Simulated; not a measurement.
# Dopants and impurities in GaP

Foreign atoms in GaP (F4̄3m): Ge on a Ga site (Ge_Ga); Cd on a Ga site (Cd_Ga); a Ga vacancy with one hydrogen atom (V_Ga–H); Pb on a Ga site (Pb_Ga); Ta on a Ga site (Ta_Ga); C on a Ga site (C_Ga). All were run with r²SCAN. Each line is the lowest formation energy of one defect, its slope the charge, its dots the transition levels. Chemical potentials are those of the pure elements.

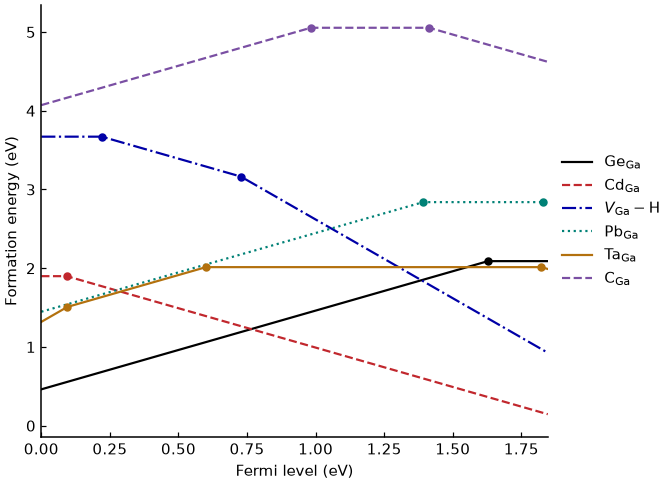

Cd_Ga and V_Ga–H are acceptors with their level in the gap; Cd_Ga has the shallowest, 0.09 eV above the valence edge. Ge_Ga is a donor with its level in the gap, 0.22 eV below the conduction edge. C_Ga can act either way, depending on the Fermi level.

```
defect  charge states  transition levels above the valence edge (eV)
 Ge_Ga        +1 to 0                                   +1/0 at 1.63
 Cd_Ga        0 to −1                                   0/−1 at 0.09
V_Ga–H        0 to −2                 0/−1 at 0.22 and −1/−2 at 0.73
 Pb_Ga       +1 to −1                  +1/0 at 1.39 and 0/−1 at 1.83
 Ta_Ga       +2 to −1   +2/+1 at 0.09, +1/0 at 0.60 and 0/−1 at 1.82
  C_Ga       +1 to −1                  +1/0 at 0.98 and 0/−1 at 1.41
```

Charged states carry finite-size corrections of up to 1.02 eV. Levels within about 0.2 eV of a band edge can't be told from shallow ones in a cell of 54 atoms. The gap is 1.85 eV in r²SCAN, as a rule still less than the measured one. Compounds of the foreign elements can set lower chemical potentials, which raises each defect's energy by an amount of its own and leaves its levels alone; so compare slopes and levels rather than heights.

Unless a measurement is named, the values are calculated.

Wall times in the study that this comes from, which may hold more runs than are used here, on shared hosts:

| run | level | formula | atoms | charge | k-mesh | cutoff | hardware | runs | wall time |
| --- | --- | --- | --- | --- | --- | --- | --- | --- | --- |
| relaxation of atoms | r2SCAN | Ga26GeP27; GaP; Ga26P27Pb | 2 to 54 | -1 to +1 | 2×2×2 to 6×6×6 | 500 eV | 4 threads of Arm Neoverse V1 | 6 | 2.5 s to 16 min each |
| relaxation of atoms | r2SCAN, spin-polarised | Ga26GeP27; Ga26P27Pb | 54 | -1 to +1 | 2×2×2 | 500 eV | 4 threads of Arm Neoverse V1 | 5 | 23 to 28 min each |
| SCF, from a saved state | r2SCAN | Ga26GeP27; Ga26P27Pb | 54 | -1 to +1 | 2×2×2 | 500 eV | 4 threads of Arm Neoverse V1 | 4 | 1.8 to 1.9 min each |
| SCF, from a saved state | r2SCAN, spin-polarised | Ga26GeP27; Ga26P27Pb | 54 | 0 | 2×2×2 | 500 eV | 4 threads of Arm Neoverse V1 | 7 | 6.6 to 7.5 min each |
| SCF and fields at the nuclei, from a saved state | r2SCAN, spin-polarised | Ga26GeP27; Ga26P27Pb | 54 | -1 to +1 | 2×2×2 | 500 eV | 4 threads of Arm Neoverse V1 | 5 | 3.4 to 4 min each |
| SCF and bands | r2SCAN | GaP | 2 | 0 | 6×6×6 | 500 eV | 4 threads of Arm Neoverse V1 | 2 | 3.9 to 4 s each |
| place-levels (post-processing) | r2SCAN | Ga26GeP27; Ga26P27Pb | 54 | 0 | – | – | 4 threads of Arm Neoverse V1 | 2 | 0.47 to 0.6 s each |
| relaxation of atoms | r2SCAN | CdGa26P27; GaP; Ga26P27C | 2 to 54 | -1 to +1 | 2×2×2 to 6×6×6 | 500 eV | 4 threads of Arm Neoverse V2 | 6 | 2 s to 11 min each |
| relaxation of atoms | r2SCAN, spin-polarised | CdGa26P27; Ga26P27C | 54 | -1 to +1 | 2×2×2 | 500 eV | 4 threads of Arm Neoverse V2 | 5 | 16 to 31 min each |
| SCF, from a saved state | r2SCAN | CdGa26P27; Ga26P27C | 54 | -1 to +1 | 2×2×2 | 500 eV | 4 threads of Arm Neoverse V2 | 4 | 78 s to 1.7 min each |
| SCF, from a saved state | r2SCAN, spin-polarised | CdGa26P27; Ga26P27C | 54 | 0 | 2×2×2 | 500 eV | 4 threads of Arm Neoverse V2 | 7 | 5.8 to 42 min each |
| SCF and fields at the nuclei, from a saved state | r2SCAN, spin-polarised | CdGa26P27; Ga26P27C | 54 | -1 to +1 | 2×2×2 | 500 eV | 4 threads of Arm Neoverse V2 | 5 | 2.5 to 3.7 min each |
| SCF and bands | r2SCAN | GaP | 2 | 0 | 6×6×6 | 500 eV | 4 threads of Arm Neoverse V2 | 2 | 3 to 3.7 s each |
| place-levels (post-processing) | r2SCAN | CdGa26P27; Ga26P27C | 54 | 0 | – | – | 4 threads of Arm Neoverse V2 | 2 | 0.34 to 0.5 s each |
| relaxation of atoms | r2SCAN | Ga26P27H; GaP | 2 to 54 | -2 to 0 | 2×2×2 to 6×6×6 | 500 eV | 8 threads of Arm Neoverse V2 | 3 | 1.3 s to 7.9 min each |
| relaxation of atoms | r2SCAN, spin-polarised | Ga26P27H | 54 | -2 to +1 | 2×2×2 | 500 eV | 8 threads of Arm Neoverse V2 | 4 | 9.5 to 14 min each |
| SCF, from a saved state | r2SCAN | Ga26P27H | 54 | -2 to 0 | 2×2×2 | 500 eV | 8 threads of Arm Neoverse V2 | 6 | 40 s to 19 min each |
| SCF and fields at the nuclei, from a saved state | r2SCAN, spin-polarised | Ga26P27H | 54 | -2 to +1 | 2×2×2 | 500 eV | 8 threads of Arm Neoverse V2 | 4 | 85 to 96 s each |
| SCF and bands | r2SCAN | GaP | 2 | 0 | 6×6×6 | 500 eV | 8 threads of Arm Neoverse V2 | 1 | 1.9 s |
| place-levels (post-processing) | r2SCAN | Ga26P27H | 54 | 0 | – | – | 8 threads of Arm Neoverse V2 | 1 | 0.54 s |
| relaxation of atoms | r2SCAN, spin-polarised | TaGa26P27 | 54 | -1 to +2 | 2×2×2 | 500 eV | 4 threads of Intel Xeon Platinum 8259CL at 2.50GHz (Skylake/Cascade Lake) | 4 | 19 to 40 min each |
| relaxation of atoms | r2SCAN | TaGa26P27; GaP | 2 to 54 | 0 to +2 | 2×2×2 to 6×6×6 | 500 eV | 4 threads of Intel Xeon Platinum 8259CL at 2.50GHz (Skylake/Cascade Lake) | 3 | 3.6 s to 16 min each |
| SCF and fields at the nuclei, from a saved state | r2SCAN, spin-polarised | TaGa26P27 | 54 | -1 to +2 | 2×2×2 | 500 eV | 4 threads of Intel Xeon Platinum 8259CL at 2.50GHz (Skylake/Cascade Lake) | 4 | 3.3 to 3.7 min each |
| SCF, from a saved state | r2SCAN | TaGa26P27 | 54 | 0 to +2 | 2×2×2 | 500 eV | 4 threads of Intel Xeon Platinum 8259CL at 2.50GHz (Skylake/Cascade Lake) | 6 | 83 s to 33 min each |
| SCF and bands | r2SCAN | GaP | 2 | 0 | 6×6×6 | 500 eV | 4 threads of Intel Xeon Platinum 8259CL at 2.50GHz (Skylake/Cascade Lake) | 1 | 5.6 s |
| place-levels (post-processing) | r2SCAN | TaGa26P27 | 54 | 0 | – | – | 4 threads of Intel Xeon Platinum 8259CL at 2.50GHz (Skylake/Cascade Lake) | 1 | 1 s |

Each time is that of one step. Some steps read the files of earlier runs, which need not all be listed here.
